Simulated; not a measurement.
# Al3Ge2Ru: a trial structure relaxed, part 3 of 3

The task: take a trial cell of Al3Ge2Ru to zero force and stress.

DFT PBE, scalar-relativistic, plane waves, PAW. The steps go on from the part before.

### Step 5. Final relaxation

The end of the coarse run is made exact in the group found at a tolerance of 0.06 Å and reduced to its primitive cell.

Contents of input.yaml:

```yaml
crystal:
  lattice:
    - [3.2337247207, 0.0, 0.0]
    - [0.0, 3.2337247207, 0.0]
    - [0.0, 0.0, 9.1037723508]
  atoms:
    - { symbol: Al, position: [0.0, 0.0, 0.0] }
    - { symbol: Al, position: [0.0, 0.0, 0.6461649384] }
    - { symbol: Al, position: [0.0, 0.0, 0.3538350616] }
    - { symbol: Ge, position: [0.5, 0.5, 0.8192108676] }
    - { symbol: Ge, position: [0.5, 0.5, 0.1807891324] }
    - { symbol: Ru, position: [0.5, 0.5, 0.5] }
basis:
  ecutwfc: 420
kpoints:
  mp_grid: { grid: [12, 12, 4] }
hamiltonian:
  xc: pbe
scf:
  occupations: { method: gaussian, width: 0.1 }
output:
  forces: true
  stress: true
  eigenvalues: true
  write_density: true
  write_potential: true
  elf: true
  volumetric_format: npy
relax:
  adjacent_minimum: "off"
  f_tol: 0.01
  max_steps: 80
  cell: { stress_tol: 0.05 }
```

Command:

```
$ dft run input.yaml --threads 1 --pin off --max-ram 2560MiB --backend cpu --events-out ev --progress --plain --runs-dir out
```

Output:

```text
Warning: RAYON_NUM_THREADS=1 ignored (pool sized by the plan → 1); use --threads N
Engine: dft, aarch64-unknown-linux-gnu
Pseudopotentials: kind: paw
Pseudopotential: Al, paw, valence charge 3, recommended cutoff 420 eV (normal), Al.paw
Pseudopotential: Ge, paw, valence charge 14, recommended cutoff 420 eV (normal), Ge.paw
Pseudopotential: Ru, paw, valence charge 16, recommended cutoff 420 eV (normal), Ru.paw
Functional definition: PBE
  parameter kappa = 0.804
  parameter beta = 0.06672455060314922
  exchange = pbe_x(kappa = kappa, mu = beta*pi^2/3)
  correlation = pbe_c(beta = beta)
Crystal: 6 atoms, lattice volume = 95.198 Å³
Basis set: ecut = 420 eV, 1871 PW (Γ), exchange–correlation on 48×48×128 points (8 copies of the dense FFT grid, shifted against one another)
Bands: 33, of which v1, the nominal top of the filled ones, is band 27 counted from 1 (26 counted from 0)
Symmetry: 16 space group operations
Space group: P4/mmm (ITA 123), of the structure as read, at distance tolerance 4.6e-5 Å
k-points: 84 of 576
Non-local potential: Al, projectors of the file, l = 0: 2, l = 1: 2, l = 2: 1
Non-local potential: Ge, projectors of the file, l = 0: 2, l = 1: 2, l = 2: 3, l = 3: 1
Non-local potential: Ru, projectors of the file, l = 0: 3, l = 1: 2, l = 2: 2, l = 3: 1
PAW form: soft (Blöchl's): semilocal exchange-correlation on the pseudo side does not see the compensation charge
PAW one-centre angular grid: Al, 110 points (default); XC on 64 Gauss nodes
PAW one-centre angular grid: Ge, 590 points (default); XC on 64 Gauss nodes
PAW one-centre angular grid: Ru, 590 points (default); XC on 64 Gauss nodes
Initial density: superposition of atomic densities (neutral atoms: chi_scale 0, normalization atom), corrected by the library's trained network
Initial wavefunctions: pseudopotential atomic-orbital guess
Functional: x = pbe(κ = 0.804, μ = 0.2195149727645171), c = pbe(β = 0.06672455060314922)
SCF iter   1: F=—  HF=-16081.666937 eV  |F-HF|=—  |Δ(HF+E_count)|=         —  Δρ=3.05e-3  dr2=3.81e-2  ethr=1.77e-3  ⟨swp⟩=6.5  Hψ=11525  notcnv=0
preconditioner: auto → Kerker (q_TF=auto, 2.475 Å⁻¹)  [metal: Δε(μ)=0.026 eV  Ē_g=15.908 eV  σ=0.100 eV  W_gap=0.14  n_scr=26 (ndim 8)  ℏωp=25.5 eV  f_vac=0.000  D(μ)=2.90/eV (n_scr^D=18)]
SCF iter   2: F=—  HF=-16081.665283 eV  |F-HF|=—  |Δ(HF+E_count)|=   1.65e-3  Δρ=1.97e-3  dr2=2.09e-2  ethr=7.20e-5  ⟨swp⟩=1.0  Hψ=3446  notcnv=0
SCF iter   3: F=—  HF=-16081.662792 eV  |F-HF|=—  |Δ(HF+E_count)|=   2.49e-3  Δρ=6.49e-4  dr2=3.10e-4  ethr=3.95e-5  ⟨swp⟩=1.7  Hψ=2807  notcnv=0
SCF iter   4: F=—  HF=-16081.662781 eV  |F-HF|=—  |Δ(HF+E_count)|=   1.13e-5  Δρ=1.94e-4  dr2=6.61e-5  ethr=5.85e-7  ⟨swp⟩=2.0  Hψ=4548  notcnv=0
SCF iter   5: F=—  HF=-16081.662689 eV  |F-HF|=—  |Δ(HF+E_count)|=   9.22e-5  Δρ=8.01e-5  dr2=1.75e-5  ethr=1.25e-7  ⟨swp⟩=2.0  Hψ=3674  notcnv=0
SCF iter   6: F=—  HF=-16081.662687 eV  |F-HF|=—  |Δ(HF+E_count)|=   1.14e-6  Δρ=2.77e-5  dr2=7.98e-7  ethr=3.31e-8  ⟨swp⟩=1.6  Hψ=3123  notcnv=0
SCF iter   7: F=-16081.662687 eV  HF=-16081.662687 eV  |F-HF|=4.11e-8  |Δ(HF+E_count)|=   1.52e-7  Δρ=5.53e-6  dr2=5.54e-8  ethr=1.89e-10  ⟨swp⟩=10.6  Hψ=18694  notcnv=0
SCF 1 converged in 7 iterations: F = -16081.662687 eV  dr2 = 5.54e-8
relax step   1: F+E_penalty+E_count = -16081.66268728 eV  Δ(F+E_penalty+E_count) = +0.000e0 eV  max|allowed force component| = 6.838e-2 eV/Å  Δτ_max = 0.0000 Å  P = -0.156 GPa  Ω = 95.198 Å³  (7 SCF iters, dr2 threshold 1.00e-7 eV, accepted)
Crystal: 6 atoms, lattice volume = 95.215 Å³
Basis set: ecut = 420 eV, 1863 PW (Γ), exchange–correlation on 48×48×128 points (8 copies of the dense FFT grid, shifted against one another)
Initial density: handed on by an earlier stage of this run
Initial wavefunctions: those handed on with the density
iter 1 solved again at ethr=5.44e-5 eV; its pass at ethr=3.10e-3 eV (dr2=2.88e-2 eV) is discarded
SCF iter   1: F=—  HF=-16081.698210 eV  |F-HF|=—  |Δ(HF+E_count)|=         —  Δρ=2.85e-3  dr2=2.93e-2  ethr=5.44e-5  ⟨swp⟩=1.0  Hψ=14626  notcnv=0
preconditioner: auto → Kerker (q_TF=auto, 2.474 Å⁻¹)  [metal: Δε(μ)=0.038 eV  Ē_g=15.914 eV  σ=0.100 eV  W_gap=0.21  n_scr=26 (ndim 8)  ℏωp=25.5 eV  f_vac=0.000  D(μ)=2.68/eV (n_scr^D=18)]
SCF iter   2: F=—  HF=-16081.697211 eV  |F-HF|=—  |Δ(HF+E_count)|=   9.99e-4  Δρ=1.63e-3  dr2=1.24e-2  ethr=5.44e-5  ⟨swp⟩=1.0  Hψ=2772  notcnv=0
SCF iter   3: F=—  HF=-16081.696360 eV  |F-HF|=—  |Δ(HF+E_count)|=   8.51e-4  Δρ=2.73e-4  dr2=6.56e-4  ethr=2.33e-5  ⟨swp⟩=1.2  Hψ=2829  notcnv=0
SCF iter   4: F=—  HF=-16081.696285 eV  |F-HF|=—  |Δ(HF+E_count)|=   7.47e-5  Δρ=9.52e-5  dr2=2.30e-5  ethr=1.24e-6  ⟨swp⟩=1.7  Hψ=2934  notcnv=0
SCF iter   5: F=—  HF=-16081.696231 eV  |F-HF|=—  |Δ(HF+E_count)|=   5.41e-5  Δρ=3.54e-5  dr2=1.60e-6  ethr=4.34e-8  ⟨swp⟩=2.8  Hψ=5038  notcnv=0
SCF iter   6: F=-16081.696230 eV  HF=-16081.696231 eV  |F-HF|=5.12e-7  |Δ(HF+E_count)|=   5.78e-7  Δρ=1.46e-5  dr2=2.42e-7  ethr=1.13e-9  ⟨swp⟩=10.2  Hψ=21843  notcnv=0
SCF 2 converged in 6 iterations: F = -16081.696230 eV  dr2 = 2.42e-7
relax step   2: F+E_penalty+E_count = -16081.69623027 eV  Δ(F+E_penalty+E_count) = -3.354e-2 eV  max|allowed force component| = 8.147e-2 eV/Å  Δτ_max = 0.0266 Å  P = +0.318 GPa  Ω = 95.215 Å³  energy of the carried Pulay correction = -5.222e-6 eV  (6 SCF iters, dr2 threshold 6.00e-7 eV, accepted)
Crystal: 6 atoms, lattice volume = 96.267 Å³
Basis set: ecut = 420 eV, 1889 PW (Γ), exchange–correlation on 48×48×128 points (8 copies of the dense FFT grid, shifted against one another)
iter 1 solved again at ethr=4.63e-4 eV; its pass at ethr=3.10e-3 eV (dr2=2.46e-1 eV) is discarded
SCF iter   1: F=—  HF=-16081.794441 eV  |F-HF|=—  |Δ(HF+E_count)|=         —  Δρ=7.44e-3  dr2=2.52e-1  ethr=4.63e-4  ⟨swp⟩=1.0  Hψ=15587  notcnv=0
preconditioner: auto → Kerker (q_TF=auto, 2.470 Å⁻¹)  [metal: Δε(μ)=0.004 eV  Ē_g=15.908 eV  σ=0.100 eV  W_gap=0.02  n_scr=26 (ndim 8)  ℏωp=25.4 eV  f_vac=0.000  D(μ)=1.95/eV (n_scr^D=4)]
SCF iter   2: F=—  HF=-16081.782914 eV  |F-HF|=—  |Δ(HF+E_count)|=   1.15e-2  Δρ=3.93e-3  dr2=9.89e-2  ethr=4.63e-4  ⟨swp⟩=1.0  Hψ=2772  notcnv=0
SCF iter   3: F=—  HF=-16081.774617 eV  |F-HF|=—  |Δ(HF+E_count)|=   8.30e-3  Δρ=9.21e-4  dr2=9.47e-3  ethr=1.87e-4  ⟨swp⟩=1.1  Hψ=2799  notcnv=0
SCF iter   4: F=—  HF=-16081.773558 eV  |F-HF|=—  |Δ(HF+E_count)|=   1.06e-3  Δρ=3.27e-4  dr2=3.30e-4  ethr=1.79e-5  ⟨swp⟩=1.6  Hψ=2909  notcnv=0
SCF iter   5: F=—  HF=-16081.773343 eV  |F-HF|=—  |Δ(HF+E_count)|=   2.15e-4  Δρ=2.00e-4  dr2=7.16e-5  ethr=6.22e-7  ⟨swp⟩=2.0  Hψ=4592  notcnv=0
SCF iter   6: F=—  HF=-16081.773299 eV  |F-HF|=—  |Δ(HF+E_count)|=   4.32e-5  Δρ=5.69e-5  dr2=7.10e-6  ethr=1.35e-7  ⟨swp⟩=2.0  Hψ=4486  notcnv=0
SCF iter   7: F=-16081.773298 eV  HF=-16081.773298 eV  |F-HF|=2.28e-7  |Δ(HF+E_count)|=   9.52e-7  Δρ=1.38e-5  dr2=1.91e-7  ethr=1.13e-9  ⟨swp⟩=8.3  Hψ=20257  notcnv=0
SCF 3 converged in 7 iterations: F = -16081.773298 eV  dr2 = 1.91e-7
relax step   3: F+E_penalty+E_count = -16081.77329825 eV  Δ(F+E_penalty+E_count) = -7.707e-2 eV  max|allowed force component| = 6.706e-2 eV/Å  Δτ_max = 0.0531 Å  P = +0.286 GPa  Ω = 96.267 Å³  energy of the carried Pulay correction = -3.295e-4 eV  (7 SCF iters, dr2 threshold 6.00e-7 eV, accepted)
[... from here on, the SCF cycles and remarks between the steps are left out ...]
relax step   4: F+E_penalty+E_count = -16081.76617158 eV  Δ(F+E_penalty+E_count) = +7.127e-3 eV  max|allowed force component| = 2.952e-1 eV/Å  Δτ_max = 0.0207 Å  P = -0.989 GPa  Ω = 97.914 Å³  energy of the carried Pulay correction = -8.303e-4 eV  (7 SCF iters, dr2 threshold 6.00e-7 eV, rejected (line search))
relax step   5: F+E_penalty+E_count = -16081.78151315 eV  Δ(F+E_penalty+E_count) = -8.215e-3 eV  max|allowed force component| = 1.269e-1 eV/Å  Δτ_max = 0.0201 Å  P = +0.787 GPa  Ω = 96.340 Å³  energy of the carried Pulay correction = -3.520e-4 eV  (10 SCF iters, accepted)
relax step   6: F+E_penalty+E_count = -16081.76826152 eV  Δ(F+E_penalty+E_count) = +1.325e-2 eV  max|allowed force component| = 2.597e-1 eV/Å  Δτ_max = 0.0233 Å  P = -1.922 GPa  Ω = 98.351 Å³  energy of the carried Pulay correction = -9.616e-4 eV  (7 SCF iters, dr2 threshold 6.00e-7 eV, rejected (line search))
relax step   7: F+E_penalty+E_count = -16081.78434924 eV  Δ(F+E_penalty+E_count) = -2.836e-3 eV  max|allowed force component| = 9.357e-3 eV/Å  Δτ_max = 0.0091 Å  P = +0.003 GPa  Ω = 96.815 Å³  energy of the carried Pulay correction = -4.972e-4 eV  (9 SCF iters, accepted)
relax step   8: F+E_penalty+E_count = -16081.78442916 eV  Δ(F+E_penalty+E_count) = -7.992e-5 eV  max|allowed force component| = 1.797e-3 eV/Å  Δτ_max = 0.0017 Å  P = -0.010 GPa  Ω = 96.793 Å³  energy of the carried Pulay correction = -4.903e-4 eV  (7 SCF iters, dr2 threshold 1.26e-8 eV, accepted)
relax step   9: F+E_penalty+E_count = -16081.78802750 eV  Δ(F+E_penalty+E_count) = -3.598e-3 eV  max|allowed force component| = 1.846e-3 eV/Å  Δτ_max = 0.0000 Å  P = +0.063 GPa  Ω = 96.793 Å³  stress off target by 1.93e-1 GPa  SCF on the basis re-selected at this cell (its energy is not comparable with the rows above)  (8 SCF iters)
relax step  10: F+E_penalty+E_count = -16081.78814220 eV  Δ(F+E_penalty+E_count) = -1.147e-4 eV  max|allowed force component| = 9.876e-4 eV/Å  Δτ_max = 0.0018 Å  P = +0.011 GPa  Ω = 96.890 Å³  energy of the carried Pulay correction = -3.127e-5 eV  (6 SCF iters, dr2 threshold 9.27e-8 eV, accepted)
iter 1 solved again at ethr=2.25e-7 eV; its pass at ethr=3.10e-3 eV (dr2=1.19e-4 eV) is discarded
SCF iter   1: F=—  HF=-16081.788051 eV  |F-HF|=—  |Δ(HF+E_count)|=         —  Δρ=2.86e-4  dr2=1.68e-6  ethr=2.25e-7  ⟨swp⟩=3.0  Hψ=17937  notcnv=0
preconditioner: auto → Kerker (q_TF=auto, 2.467 Å⁻¹)  [metal: Δε(μ)=0.028 eV  Ē_g=15.909 eV  σ=0.100 eV  W_gap=0.16  n_scr=26 (ndim 8)  ℏωp=25.3 eV  f_vac=0.000  D(μ)=2.02/eV (n_scr^D=6)]
SCF iter   2: F=—  HF=-16081.788113 eV  |F-HF|=—  |Δ(HF+E_count)|=   6.17e-5  Δρ=1.45e-4  dr2=4.26e-7  ethr=3.17e-9  ⟨swp⟩=1.8  Hψ=3340  notcnv=0
SCF iter   3: F=—  HF=-16081.788167 eV  |F-HF|=—  |Δ(HF+E_count)|=   5.42e-5  Δρ=1.39e-6  dr2=1.41e-9  ethr=8.05e-10  ⟨swp⟩=1.0  Hψ=2783  notcnv=0
SCF iter   4: F=—  HF=-16081.788167 eV  |F-HF|=—  |Δ(HF+E_count)|=   2.25e-9  Δρ=3.84e-7  dr2=3.26e-10  ethr=2.67e-12  ⟨swp⟩=2.0  Hψ=4834  notcnv=0
SCF iter   5: F=—  HF=-16081.788167 eV  |F-HF|=—  |Δ(HF+E_count)|=  7.28e-12  Δρ=1.83e-7  dr2=6.61e-11  ethr=1.00e-12  ⟨swp⟩=2.0  Hψ=3612  notcnv=0
SCF iter   6: F=-16081.788167 eV  HF=-16081.788167 eV  |F-HF|=1.09e-11  |Δ(HF+E_count)|=  2.55e-11  Δρ=5.22e-8  dr2=9.10e-12  ethr=1.00e-12  ⟨swp⟩=5.2  Hψ=11104  notcnv=0
SCF 11 converged in 6 iterations: F = -16081.788167 eV  dr2 = 9.10e-12
relax step  11: F+E_penalty+E_count = -16081.78816738 eV  Δ(F+E_penalty+E_count) = -2.518e-5 eV  max|allowed force component| = 9.938e-4 eV/Å  Δτ_max = 0.0000 Å  P = +0.011 GPa  Ω = 96.890 Å³  stress off target by 3.08e-2 GPa  SCF on the basis re-selected at this cell (its energy is not comparable with the rows above)  (6 SCF iters)
basis re-selected at this cell: Δ(F+E_penalty+E_count) = -2.518e-5 eV, ΔP = -0.000 GPa vs the last step (what re-selecting the basis moved, of the pressure what is left beyond the Pulay correction that the steps carried, after the strain that the cell walked since its last selection, with what the two solves' SCF thresholds leave and, on support functions, any second-order correction that the steps lacked; it is no measure of the basis error at this ecutwfc). This SCF's stress stands 3.08e-2 GPa from its target on what of the cell is left free (relax.cell.stress_tol is 5.00e-2 GPa) and its largest allowed force component is 9.94e-4 eV/Å (relax.f_tol is 1.00e-2 eV/Å): within both
SCF converged after 6 iterations
Free energy (F): -16081.788167 eV
Harris-Foulkes:  -16081.788167 eV  (|F-HF|=1.09e-11)
Internal energy: -16081.778063 eV  (E = F + TS)
E sigma→0 (E₀):  -16081.783115 eV
Entropy (-TS):   -0.010104 eV (-1.684 meV/atom)
Fermi energy:    11.769174 eV
--- Per-component energies (eV) ---
  E_band       = -377.632697
  E_kinetic    = 808.907754
  E_local      = -7058.846800  (includes V_loc(G=0)·N_el)
  E_nonlocal   = 1207.271666
  E_hartree    = 2986.397267
  E_xc         = -462.931571
  E_vxc        = -457.863658  (∫ρ·V_xc dr)
  E_paw        = -8897.916192  (= ΣΔE_a)
  E_vpaw       = -849.896629  (= ΣTr[D̂ρ^β])
  E_aug_tail   = 0.000441  (compensation charges beyond the density's cutoff)
  E_ewald      = -4664.660628
  E_smearing   = -0.010104  (= −TS)
  E_closure    = -0.000000  (closes the sum)
  Σ components = -16081.788167   (vs F -16081.788167, Δ=0.00e0)
--- Forces (eV/Å), atoms counted from 1 ---
  atom   1  Al     0.00000000     0.00000000     0.00000000
  atom   2  Al     0.00000000     0.00000000     0.00099382
  atom   3  Al     0.00000000     0.00000000    -0.00099382
  atom   4  Ge    -0.00000000     0.00000000     0.00005164
  atom   5  Ge    -0.00000000     0.00000000    -0.00005164
  atom   6  Ru     0.00000000     0.00000000     0.00000000
  max |Σ_I F_I| component: 1.73e-18 eV/Å
--- Stress (GPa, compression-positive) ---
        0.001046       0.000000       0.000000
        0.000000       0.001046       0.000000
        0.000000       0.000000       0.030807
  P = ⅓ Tr σ = 0.0110 GPa (0.110 kbar)
--- Band table (eV; the first three rows and the last of 84) ---
  k-point 0: bands = ["-60.6100", "-30.6257", "-30.6257", "-30.6124", "-12.9146", "-12.9142", "-12.8824", "-12.8757", "-12.8650", "-12.8650", "-12.8633", "-12.8633", "-12.8523", "-12.8521", "-0.5689", "0.3278", "2.4623", "5.5529", "6.1905", "8.0759", "9.8743", "10.1197", "10.1197", "11.0192", "12.9253", "13.6830", "13.6830", "14.7834", "14.7834", "14.9884", "16.7248", "16.8522", "16.8522"]
  k-point 1: bands = ["-60.6100", "-30.6257", "-30.6257", "-30.6124", "-12.9146", "-12.9142", "-12.8823", "-12.8759", "-12.8650", "-12.8650", "-12.8633", "-12.8633", "-12.8523", "-12.8521", "-0.5129", "0.1897", "2.7811", "4.6994", "6.9651", "8.0759", "9.8778", "10.1185", "10.1185", "11.0192", "12.3455", "13.7863", "13.7863", "14.5581", "14.5581", "15.6013", "16.5910", "16.7738", "17.1996"]
  k-point 2: bands = ["-60.6100", "-30.6257", "-30.6257", "-30.6124", "-12.9146", "-12.9142", "-12.8821", "-12.8760", "-12.8650", "-12.8650", "-12.8632", "-12.8632", "-12.8523", "-12.8521", "-0.4344", "0.0402", "3.3348", "3.9209", "7.4436", "8.0759", "9.8831", "10.1173", "10.1173", "11.0192", "11.8698", "13.9810", "13.9810", "14.2632", "14.2632", "16.1032", "16.5068", "16.7217", "17.6792"]
  k-point 83: bands = ["-60.5928", "-30.7421", "-30.7421", "-30.5861", "-12.8998", "-12.8991", "-12.8869", "-12.8869", "-12.8841", "-12.8841", "-12.8470", "-12.8406", "-12.8180", "-12.8179", "5.2250", "5.4355", "5.5807", "6.9372", "6.9372", "8.0440", "8.0440", "8.6163", "8.6163", "9.3753", "10.0623", "10.6377", "10.9285", "11.3840", "11.3840", "12.2225", "12.2612", "12.9810", "12.9810"]
--- Relaxed structure (9 steps of the walk, 7 accepted, 2 SCFs on fresh bases) ---
  F+E_penalty+E_count = -16081.78816738 eV   max|allowed force component| = 9.938e-4 eV/Å   (the final SCF, on the basis selected at the relaxed cell)
  cell:  # Å, volume = 96.8899 Å³
    - [3.1228383836277183, -1.022968595907951e-34, 0.0]
    - [-9.20671736317156e-34, 3.1228383836277183, 0.0]
    - [0.0, 0.0, 9.935269069254263]
  atoms:
    - { symbol: Al, position: [-2.435038695255329e-35, -2.4137127194210857e-35, 3.969790876087498e-21] }
    - { symbol: Al, position: [3.1019601213443675e-35, 5.6416899706950675e-36, 0.6377760843586786] }
    - { symbol: Al, position: [8.685488339764229e-36, -9.887497886785166e-37, 0.3622239156413211] }
    - { symbol: Ge, position: [0.49999999999999994, 0.49999999999999994, 0.8137962702943883] }
    - { symbol: Ge, position: [0.49999999999999994, 0.49999999999999994, 0.18620372970561144] }
    - { symbol: Ru, position: [0.49999999999999994, 0.49999999999999994, 0.49999999999999994] }
```

It took 2.5 min on 1 thread of Arm Neoverse V2, shared host; peak memory 0.51 GiB.

Relaxation path:

| step | energy from step 1 (eV/cell) | largest force component (eV/Å) | pressure (GPa) | volume (Å³) |
| --- | --- | --- | --- | --- |
| 1 | 0.0000 | 0.0684 | -0.16 | 95.20 |
| 2 | -0.0335 | 0.0815 | 0.32 | 95.21 |
| 3 | -0.1106 | 0.0671 | 0.29 | 96.27 |
| 4 | -0.1035 | 0.2952 | -0.99 | 97.91 |
| 5 | -0.1188 | 0.1269 | 0.79 | 96.34 |
| 6 | -0.1056 | 0.2597 | -1.92 | 98.35 |
| 7 | -0.1217 | 0.0094 | 0.00 | 96.82 |
| 8 | -0.1217 | 0.0018 | -0.01 | 96.79 |
| 9 | -0.1253 | 0.0018 | 0.06 | 96.79 |
| 10 | -0.1255 | 0.0010 | 0.01 | 96.89 |
| 11 | -0.1255 | 0.0010 | 0.01 | 96.89 |

Step 1 is the start. Steps 9, 11 each repeat the geometry before them on a plane-wave basis chosen anew, so the energy can jump there without any move. Steps 4, 6 were tried and not accepted.

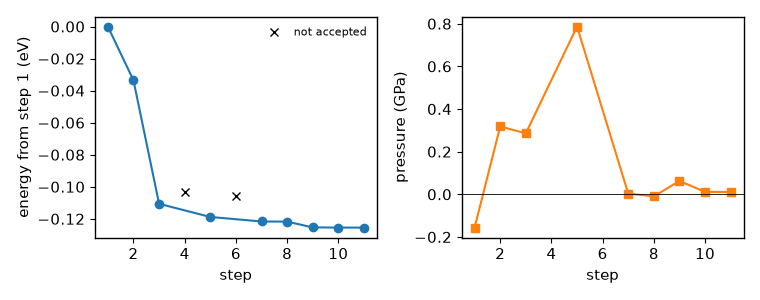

Energy and pressure along the relaxation.

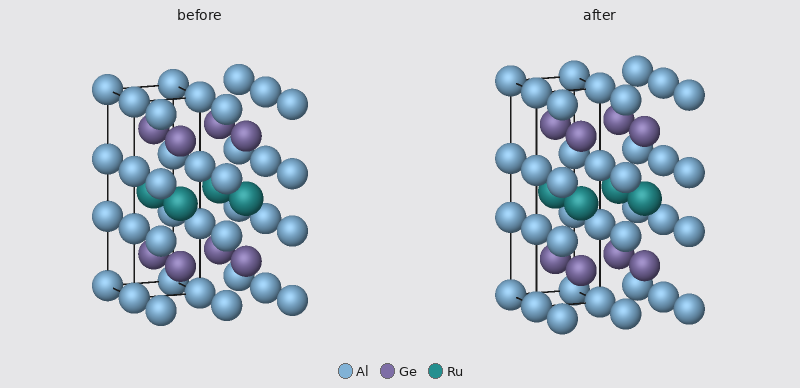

The structure before (left) and after (right) the relaxation, drawn at the same scale.

|  | before | after | change |
| --- | --- | --- | --- |
| a (Å) | 3.234 | 3.123 | -3.4 % |
| b (Å) | 3.234 | 3.123 | -3.4 % |
| c (Å) | 9.104 | 9.935 | +9.1 % |
| volume (Å³/atom) | 15.87 | 16.15 | +1.8 % |
| shortest distance (Å) | 2.646 | 2.598 | -1.8 % |
| space group (0.01 Å) | P4/mmm | P4/mmm | same |

Forces and stress were held to the start's 16 operations: a distortion of lower symmetry was not tested.

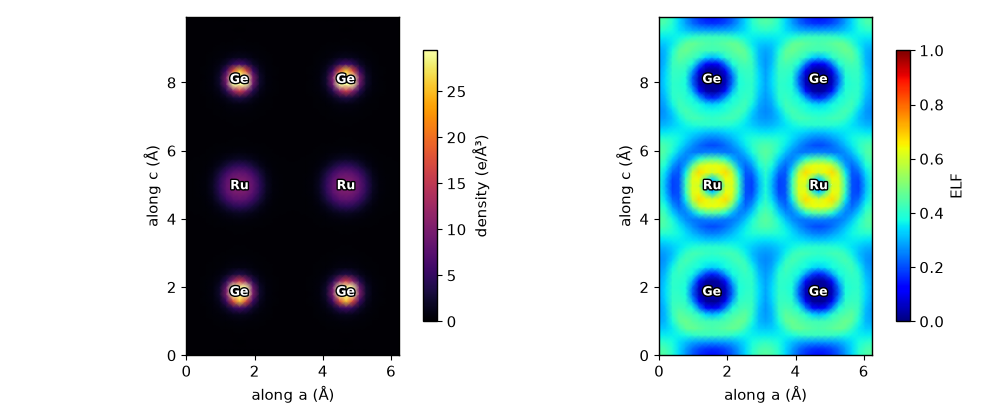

Density (left) and ELF (right) in a lattice plane of the grid's cell (edges 3.12 and 9.94 Å, at 0.500 of the third edge), which holds Ge and Ru. Only atoms in the plane are labelled; the density scale stops at 29.44 e/Å³. Both are smooth fields of the valence electrons: close to the nuclei they are not physical.

The highest ELF values outside the cores: 0.63 in the shell around Al, 1.0 Å from Al; 0.62 on the Al–Ge line, 1.0 Å from Al; 0.57 beside Al, off the lines to its neighbours, 1.0 Å from Al.

### Step 6. Summary of results

What follows sums up all 3 parts. Changes of volume or cell count from the first structure of part 1.

```
                              quantity                                                                      value
symmetry at the end (tolerance 0.05 Å)                                               space group P4/mmm (No. 123)
                     conventional cell  a = 3.123 Å, b = 3.123 Å, c = 9.935 Å, α = 90.00°, β = 90.00°, γ = 90.00°
                                volume                                                              16.15 Å³/atom
              energy over the elements                                                              -0.10 eV/atom
                       gap on the mesh                                                               none (metal)
```

**Reading.** The space group P4/mmm (No. 123) is kept, and the volume per atom shrinks by 14.6 % from the first guess. It lies below the elements, which doesn't yet make it stable: competing phases were not computed in this session. No finished test with a distortion of lower symmetry is shown, so the end may be a saddle point. Other magnetic orders were not searched.
